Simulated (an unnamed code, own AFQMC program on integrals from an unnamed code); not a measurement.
# CHB (singlet): AFQMC on the coupled-cluster ladder at angle C2–B1–H3 = 125.2°, 6-31G

How near does AFQMC come to the top of the ladder for CHB (singlet)?

Computed with the unnamed code, Gaussian basis, and an in-house AFQMC program on its integrals; all values are calculated. Level: 6-31G, frozen cores.

Plan: Full CI; PBE (unrestricted); r2SCAN (unrestricted); PBE0 (unrestricted); CCSD(T) on RHF; B3LYP (unrestricted); wB97M-V (unrestricted); Full CI; B2PLYP (unrestricted); CCSDT(Q) on RHF; CCSDTQ on RHF; Phaseless AFQMC, CISD trial on RHF; Phaseless AFQMC, single-determinant trial on RHF; Free-projection AFQMC, CISD trial on RHF; Phaseless AFQMC, CISD trial on RHF; UHF; CCSD(T) on UHF; CCSDT(Q) on UHF; CCSDTQ on UHF; Phaseless AFQMC, CISD trial on UHF; Phaseless AFQMC, single-determinant trial on UHF; Free-projection AFQMC, CISD trial on UHF; Phaseless AFQMC, CISD trial on UHF.

12 further runs of the same task are left out: 12 that didn't finish.

### Step 1. What is computed

The geometry derives from a PBE0/def2-TZVP stationary point (not a proven minimum). One angle is set to the value named; bond lengths are kept.

3 atoms, charge 0, spin multiplicity 1.

Atoms are counted from 1 here; the program's logs count them from 0.

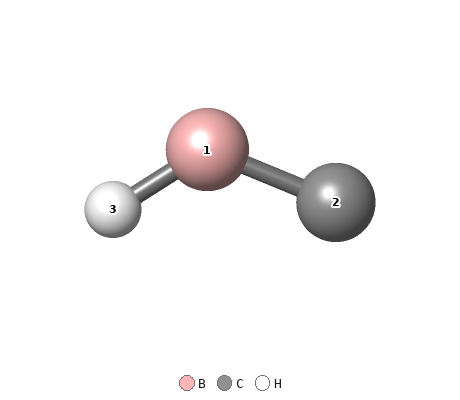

The structure; boron pink, carbon grey, hydrogen white; atoms are numbered from 1 in the order of the file.

Coordinates:

```
B    -0.3625    0.0000    0.6110
C     0.3113    0.0000   -0.6889
H     0.1792    0.0000    1.6561
```

### Step 2. Full CI

Input file in.yaml:

```yaml
crystal:
  periodic: [false, false, false]
  atoms:
    - {symbol: B, position_ang: [-0.362527, 0.000000, 0.610976]}
    - {symbol: C, position_ang: [0.311278, 0.000000, -0.688925]}
    - {symbol: H, position_ang: [0.179191, 0.000000, 1.656056]}
basis:
  gaussian: {orbitals: 6-31G}
correlation: {method: fci, electrons: outside_noble_gas}
```

Run with:

```console
dft run in.yaml --threads 1 --pin off --events-out ev --progress --plain --max-ram 16896MiB --backend cuda --devices 0, --max-vram 18GiB
```

The program printed, shortened:

```text
Functional definition: HF
  name "HF"
  cite "Fock, Z. Phys. 61, 126 (1930) doi:10.1007/BF01340294"
  parent pbe
[...]
456 factors; integrals over basis functions are off by at most 1.3e-7 eV
[...]
mean field -1709.99673005 eV, -62.8412207518 hartree, gradient 8.6e-6 eV, S^2 0.000000; 7 other end points of the search recorded, 0 dependent functions left out; unrestricted orbitals would lower it
determinant -1709.99673005 eV, -62.8412207518 hartree, with singles and doubles -1714.23618651 eV, -62.9970179034 hartree
determinant -1709.90525381 eV, -62.8378590623 hartree, with singles and doubles -1713.88014759 eV, -62.9839337141 hartree
determinant -1709.99673005 eV, -62.8412207518 hartree, with singles and doubles -1714.25151531 eV, -62.9975812264 hartree
determinant -1709.90525381 eV, -62.8378590623 hartree, with singles and doubles -1713.88752688 eV, -62.9842048980 hartree
2 core orbitals not correlated: weight in the atoms' cores, before any rotation towards them, 1.000 or more for the frozen orbitals, at most 0.000 for the correlated occupied ones
reference -1709.99673005 eV, -62.8412207518 hartree; 4, 4 occupied and 14, 14 virtual orbitals, 456 factors
state -1714.54288125 eV, -63.0082887271 hartree
Total energy: -1714.54288125 eV, -63.0082887271 hartree
```

It took 12 s on 1 × NVIDIA H100 80GB HBM3 with 1 thread of AMD EPYC 7R13 (Zen 3), shared host; peak host memory 1.5 GiB.

From the report: 4,682,448 determinants, symmetry A'.

### Step 3. PBE (unrestricted)

in.yaml, as its differences from that of step 2:

```diff
@@ -8,2 +8,4 @@
   gaussian: {orbitals: 6-31G}
-correlation: {method: fci, electrons: outside_noble_gas}
+magnetization: {spin_polarized: true, initial_magnetization: 0}
+hamiltonian: {xc: {name: PBE}}
+output: {orbitals: {seedname: orbitals}}
```

Run with:

```console
dft run in.yaml --threads 1 --pin off --events-out ev --progress --plain --max-ram 5632MiB --backend cpu
```

The program printed, shortened:

```text
Functional definition: PBE
  name "PBE"
  cite "Perdew, Burke & Ernzerhof, Phys. Rev. Lett. 77, 3865 (1996) doi:10.1103/PhysRevLett.77.3865"
  parent pbe
[...]
285 factors; integrals over basis functions are off by at most 2.5e-4 eV
[...]
mean field -1719.46473861 eV, -63.1891636489 hartree, gradient 3.1e-6 eV, S^2 1.000369; 16 other end points of the search recorded, 0 dependent functions left out
reference -1719.46475972 eV, -63.1891644246 hartree; 6, 6 occupied and 14, 14 virtual orbitals, 285 factors
Total energy: -1719.46475972 eV, -63.1891644246 hartree
```

It took 2.4 s on 1 thread of AMD EPYC 7R13 (Zen 3), shared host; peak memory 1.5 GiB.

From the report: ⟨S²⟩ of the determinant 1.000 (pure singlet: 0.00). The determinant is far from a pure spin state, so its energy mixes those of several spin states (harmless only where they are near-degenerate, as at dissociation).

### Step 4. r2SCAN (unrestricted)

in.yaml, as its differences from that of step 3:

```diff
@@ -9,3 +9,2 @@
 magnetization: {spin_polarized: true, initial_magnetization: 0}
-hamiltonian: {xc: {name: PBE}}
-output: {orbitals: {seedname: orbitals}}
+hamiltonian: {xc: {name: r2SCAN}}
```

Launched as before.

The program printed, shortened:

```text
Functional definition: r2SCAN
  name "r2SCAN"
  cite "Furness, Kaplan, Ning, Perdew & Sun, J. Phys. Chem. Lett. 11, 8208 (2020) doi:10.1021/acs.jpclett.0c02405"
  cite "Furness, Kaplan, Ning, Perdew & Sun, J. Phys. Chem. Lett. 11, 9248 (2020) doi:10.1021/acs.jpclett.0c03077"
  parent r2scan
[...]
285 factors; integrals over basis functions are off by at most 2.5e-4 eV
[...]
mean field -1720.92316246 eV, -63.2427597370 hartree, gradient 8.6e-6 eV, S^2 1.042834; 10 other end points of the search recorded, 0 dependent functions left out
reference -1720.92316789 eV, -63.2427599362 hartree; 6, 6 occupied and 14, 14 virtual orbitals, 285 factors
Total energy: -1720.92316789 eV, -63.2427599362 hartree
```

Run time: 4 s. Hardware: 1 thread of AMD EPYC 7R13 (Zen 3), shared host; peak memory 1.5 GiB.

From the report: ⟨S²⟩ of the determinant 1.043 (pure singlet: 0.00). The determinant is far from a pure spin state, so its energy mixes those of several spin states (harmless only where they are near-degenerate, as at dissociation).

### Step 5. PBE0 (unrestricted)

in.yaml, as its differences from that of step 4:

```diff
@@ -9,2 +9,3 @@
 magnetization: {spin_polarized: true, initial_magnetization: 0}
-hamiltonian: {xc: {name: r2SCAN}}
+hamiltonian: {xc: {name: PBE0}}
+output: {orbitals: {seedname: orbitals}}
```

The command is unchanged.

The program printed, shortened:

```text
Functional definition: PBE0
  name "PBE0"
  cite "Adamo & Barone, J. Chem. Phys. 110, 6158 (1999) doi:10.1063/1.478522"
  cite "Perdew, Burke & Ernzerhof, Phys. Rev. Lett. 77, 3865 (1996) doi:10.1103/PhysRevLett.77.3865"
  parent pbe
[...]
285 factors; integrals over basis functions are off by at most 2.5e-4 eV
[...]
mean field -1719.58283338 eV, -63.1935035517 hartree, gradient 4.8e-6 eV, S^2 1.051089; 9 other end points of the search recorded, 0 dependent functions left out
reference -1719.58284944 eV, -63.1935041418 hartree; 6, 6 occupied and 14, 14 virtual orbitals, 285 factors
Total energy: -1719.58284944 eV, -63.1935041418 hartree
```

It took 1.6 s on 1 thread of AMD EPYC 7R13 (Zen 3), shared host; peak memory 1.5 GiB.

From the report: ⟨S²⟩ of the determinant 1.051 (pure singlet: 0.00). The determinant is far from a pure spin state, so its energy mixes those of several spin states (harmless only where they are near-degenerate, as at dissociation).

### Step 6. CCSD(T) on RHF

in.yaml, as its differences from that of step 5:

```diff
@@ -8,4 +8,3 @@
   gaussian: {orbitals: 6-31G}
-magnetization: {spin_polarized: true, initial_magnetization: 0}
-hamiltonian: {xc: {name: PBE0}}
-output: {orbitals: {seedname: orbitals}}
+magnetization: {spin_polarized: false}
+correlation: {method: ccsd_t, electrons: outside_noble_gas, hamiltonian_folder: ham}
```

Run with:

```console
dft run in.yaml --threads 1 --pin off --events-out ev --progress --plain --max-ram 16896MiB --backend cuda --devices 0, --max-vram 18GiB
```

The program printed, shortened:

```text
Functional definition: HF
  name "HF"
  cite "Fock, Z. Phys. 61, 126 (1930) doi:10.1007/BF01340294"
  parent pbe
[...]
285 factors; integrals over basis functions are off by at most 2.5e-4 eV
[...]
mean field -1709.99670259 eV, -62.8412197427 hartree, gradient 8.5e-6 eV, S^2 0.000000; 8 other end points of the search recorded, 0 dependent functions left out; unrestricted orbitals would lower it
[...]
reference -1709.99670259 eV, -62.8412197427 hartree; 4, 4 occupied and 14, 14 virtual orbitals, 285 factors
second order -3.28588904 eV of doubles, -0.00000000 eV of singles
cycle   1  -4.25477793 eV  change   -9.3e-7 eV  update   3.2e-6
cycle   2  -4.25477562 eV  change    2.3e-6 eV  update   2.1e-6
perturbative correction -0.24496014 eV, -0.0090021193 hartree
Total energy: -1714.49643835 eV, -63.0065819819 hartree
```

Wall time 9.5 s (1 × NVIDIA H100 80GB HBM3 with 1 thread of AMD EPYC 7R13 (Zen 3), shared host); peak host memory 1.5 GiB.

From the report: correlation -4.4997 eV; T1 0.101; largest double amplitude 0.16.

This run also writes the integrals to the folder ham.

### Step 7. B3LYP (unrestricted)

in.yaml, as its differences from that of step 6:

```diff
@@ -8,3 +8,3 @@
   gaussian: {orbitals: 6-31G}
-magnetization: {spin_polarized: false}
-correlation: {method: ccsd_t, electrons: outside_noble_gas, hamiltonian_folder: ham}
+magnetization: {spin_polarized: true, initial_magnetization: 0}
+hamiltonian: {xc: {name: B3LYP}}
```

Run with:

```console
dft run in.yaml --threads 1 --pin off --events-out ev --progress --plain --max-ram 5632MiB --backend cpu
```

The program printed, shortened:

```text
Functional definition: B3LYP
  name "B3LYP"
  cite "Stephens, Devlin, Chabalowski & Frisch, J. Phys. Chem. 98, 11623 (1994) doi:10.1021/j100096a001"
  cite "Becke, Phys. Rev. A 38, 3098 (1988) doi:10.1103/PhysRevA.38.3098"
  cite "Lee, Yang & Parr, Phys. Rev. B 37, 785 (1988) doi:10.1103/PhysRevB.37.785"
  cite "Vosko, Wilk & Nusair, Can. J. Phys. 58, 1200 (1980) doi:10.1139/p80-159"
[...]
285 factors; integrals over basis functions are off by at most 2.5e-4 eV
[...]
mean field -1722.21474613 eV, -63.2902245612 hartree, gradient 4.8e-6 eV, S^2 1.034635; 10 other end points of the search recorded, 0 dependent functions left out
reference -1722.21491370 eV, -63.2902307192 hartree; 6, 6 occupied and 14, 14 virtual orbitals, 285 factors
Total energy: -1722.21491370 eV, -63.2902307192 hartree
```

Wall time 1.9 s (1 thread of AMD EPYC 7R13 (Zen 3), shared host); peak memory 1.5 GiB.

From the report: ⟨S²⟩ of the determinant 1.035 (pure singlet: 0.00). The determinant is far from a pure spin state, so its energy mixes those of several spin states (harmless only where they are near-degenerate, as at dissociation).

### Step 8. wB97M-V (unrestricted)

in.yaml, as its differences from that of step 7:

```diff
@@ -9,2 +9,3 @@
 magnetization: {spin_polarized: true, initial_magnetization: 0}
-hamiltonian: {xc: {name: B3LYP}}
+hamiltonian: {xc: {name: wB97M-V}}
+output: {orbitals: {seedname: orbitals}}
```

Same command.

The program printed, shortened:

```text
Functional definition: wB97M-V
  name "wB97M-V"
  cite "Mardirossian & Head-Gordon, J. Chem. Phys. 144, 214110 (2016) doi:10.1063/1.4952647"
  cite "Becke, J. Chem. Phys. 107, 8554 (1997) doi:10.1063/1.475007"
  cite "Vydrov & Van Voorhis, J. Chem. Phys. 133, 244103 (2010) doi:10.1063/1.3521275"
  # Of w^i u^j: cxij and so on, Table III.
[...]
  gx(w, u) = 1 - cx + cx01*u + cx10*w
[...]
285 factors; integrals over basis functions are off by at most 2.5e-4 eV
91 factors; integrals over basis functions are off by at most 4.4e-6 eV
[...]
mean field -1720.97811289 eV, -63.2447791279 hartree, gradient 5.6e-6 eV, S^2 1.024000; 10 other end points of the search recorded, 0 dependent functions left out
reference -1720.97813439 eV, -63.2447799179 hartree; 6, 6 occupied and 14, 14 virtual orbitals, 285 factors
Total energy: -1720.97813439 eV, -63.2447799179 hartree
```

It took 7.5 s on 1 thread of AMD EPYC 7R13 (Zen 3), shared host; peak memory 1.5 GiB.

From the report: ⟨S²⟩ of the determinant 1.024 (pure singlet: 0.00). The determinant is far from a pure spin state, so its energy mixes those of several spin states (harmless only where they are near-degenerate, as at dissociation).

### Step 9. Full CI

Input file in.yaml:

```yaml
hamiltonian:
  integrals:
    folder: ../ham
correlation: {method: fci}
```

Run with:

```console
dft run in.yaml --threads 1 --pin off --events-out ev --progress --plain --max-ram 16896MiB --backend cuda --devices 0, --max-vram 18GiB
```

The program printed:

```text
Functional definition: HF
  name "HF"
  cite "Fock, Z. Phys. 61, 126 (1930) doi:10.1007/BF01340294"
  parent pbe
  exchange = exact_x
  correlation = 0
reference -1709.99670259 eV, -62.8412197427 hartree; 4, 4 occupied and 14, 14 virtual orbitals, 285 factors
state -1714.54284142 eV, -63.0082872633 hartree
Total energy: -1714.54284142 eV, -63.0082872633 hartree
```

Wall time 8 s (1 × NVIDIA H100 80GB HBM3 with 1 thread of AMD EPYC 7R13 (Zen 3), shared host); peak host memory 1.5 GiB.

From the report: 4,682,448 determinants.

### Step 10. B2PLYP (unrestricted)

Input file in.yaml:

```yaml
crystal:
  periodic: [false, false, false]
  atoms:
    - {symbol: B, position_ang: [-0.362527, 0.000000, 0.610976]}
    - {symbol: C, position_ang: [0.311278, 0.000000, -0.688925]}
    - {symbol: H, position_ang: [0.179191, 0.000000, 1.656056]}
basis:
  gaussian: {orbitals: 6-31G}
magnetization: {spin_polarized: true, initial_magnetization: 0}
hamiltonian: {xc: {name: B2PLYP}}
correlation: {electrons: outside_noble_gas}
```

Run with:

```console
dft run in.yaml --threads 1 --pin off --events-out ev --progress --plain --max-ram 5632MiB --backend cpu
```

The program printed, shortened:

```text
Functional definition: B2PLYP
  name "B2PLYP"
  cite "Grimme, J. Chem. Phys. 124, 034108 (2006) doi:10.1063/1.2148954"
  cite "Becke, Phys. Rev. A 38, 3098 (1988) doi:10.1103/PhysRevA.38.3098"
  cite "Lee, Yang & Parr, Phys. Rev. B 37, 785 (1988) doi:10.1103/PhysRevB.37.785"
[...]
285 factors; integrals over basis functions are off by at most 2.5e-4 eV
[...]
mean field -1718.46206923 eV, -63.1523162288 hartree, gradient 1.9e-6 eV, S^2 1.125096; 9 other end points of the search recorded, 0 dependent functions left out
2 core orbitals not correlated: weight in the atoms' cores, before any rotation towards them, 1.000 or more for the frozen orbitals, at most 0.000 for the correlated occupied ones
reference -1718.46217672 eV, -63.1523201791 hartree; 4, 4 occupied and 14, 14 virtual orbitals, 285 factors
second order -3.47130538 eV of doubles, -0.00000000 eV of singles
Total energy: -1719.39942918 eV, -63.1867635715 hartree
```

Run time: 1.8 s. Hardware: 1 thread of AMD EPYC 7R13 (Zen 3), shared host; peak memory 1.5 GiB.

From the report: ⟨S²⟩ of the determinant 1.125 (pure singlet: 0.00). The determinant is far from a pure spin state, so its energy mixes those of several spin states (harmless only where they are near-degenerate, as at dissociation).

### Step 11. CCSDT(Q) on RHF

in.yaml, as its differences from that of step 10:

```diff
@@ -8,4 +8,3 @@
   gaussian: {orbitals: 6-31G}
-magnetization: {spin_polarized: true, initial_magnetization: 0}
-hamiltonian: {xc: {name: B2PLYP}}
-correlation: {electrons: outside_noble_gas}
+magnetization: {spin_polarized: false}
+correlation: {method: ccsdt_q, electrons: outside_noble_gas}
```

Run with:

```console
dft run in.yaml --threads 1 --pin off --events-out ev --progress --plain --max-ram 16896MiB --backend cuda --devices 0, --max-vram 18GiB
```

The program printed, shortened:

```text
Functional definition: HF
  name "HF"
  cite "Fock, Z. Phys. 61, 126 (1930) doi:10.1007/BF01340294"
  parent pbe
[...]
456 factors; integrals over basis functions are off by at most 1.3e-7 eV
[...]
mean field -1709.99673005 eV, -62.8412207518 hartree, gradient 8.6e-6 eV, S^2 0.000000; 8 other end points of the search recorded, 0 dependent functions left out; unrestricted orbitals would lower it
[...]
reference -1709.99673005 eV, -62.8412207518 hartree; 4, 4 occupied and 14, 14 virtual orbitals, 456 factors
second order -3.28592056 eV of doubles, -0.00000000 eV of singles
cycle   1  -3.70792350 eV  change   -4.2e-1 eV  update   1.1e-1
[...]
cycle  33  -4.52573678 eV  change    2.1e-7 eV  update   2.4e-7
perturbative correction -0.03848853 eV, -0.0014144273 hartree
Total energy: -1714.56095536 eV, -63.0089529382 hartree
```

It took 6.5 s on 1 × NVIDIA H100 80GB HBM3 with 1 thread of AMD EPYC 7R13 (Zen 3), shared host; peak host memory 1.5 GiB.

From the report: correlation -4.5642 eV; T1 0.107; largest double amplitude 0.23.

### Step 12. CCSDTQ on RHF

in.yaml, as its differences from that of step 11:

```diff
@@ -9,2 +9,2 @@
 magnetization: {spin_polarized: false}
-correlation: {method: ccsdt_q, electrons: outside_noble_gas}
+correlation: {method: ccsdtq, electrons: outside_noble_gas}
```

Launched as before.

The program printed, shortened:

```text
Functional definition: HF
  name "HF"
  cite "Fock, Z. Phys. 61, 126 (1930) doi:10.1007/BF01340294"
  parent pbe
[...]
456 factors; integrals over basis functions are off by at most 1.3e-7 eV
[...]
mean field -1709.99673005 eV, -62.8412207518 hartree, gradient 8.6e-6 eV, S^2 0.000000; 8 other end points of the search recorded, 0 dependent functions left out; unrestricted orbitals would lower it
[...]
2 core orbitals not correlated: weight in the atoms' cores, before any rotation towards them, 1.000 or more for the frozen orbitals, at most 0.000 for the correlated occupied ones
reference -1709.99673005 eV, -62.8412207518 hartree; 4, 4 occupied and 14, 14 virtual orbitals, 456 factors
second order -3.28592056 eV of doubles, -0.00000000 eV of singles
cycle   1  -3.70792396 eV  change   -4.2e-1 eV  update   1.1e-1
[...]
cycle  37  -4.54477674 eV  change   -3.2e-7 eV  update   1.2e-7
Total energy: -1714.54150679 eV, -63.0082382165 hartree
```

Run time: 7.5 s. Hardware: 1 × NVIDIA H100 80GB HBM3 with 1 thread of AMD EPYC 7R13 (Zen 3), shared host; peak host memory 1.5 GiB.

From the report: correlation -4.5448 eV; T1 0.103; largest double amplitude 0.23.

(Part 1 of 3 ends here.)
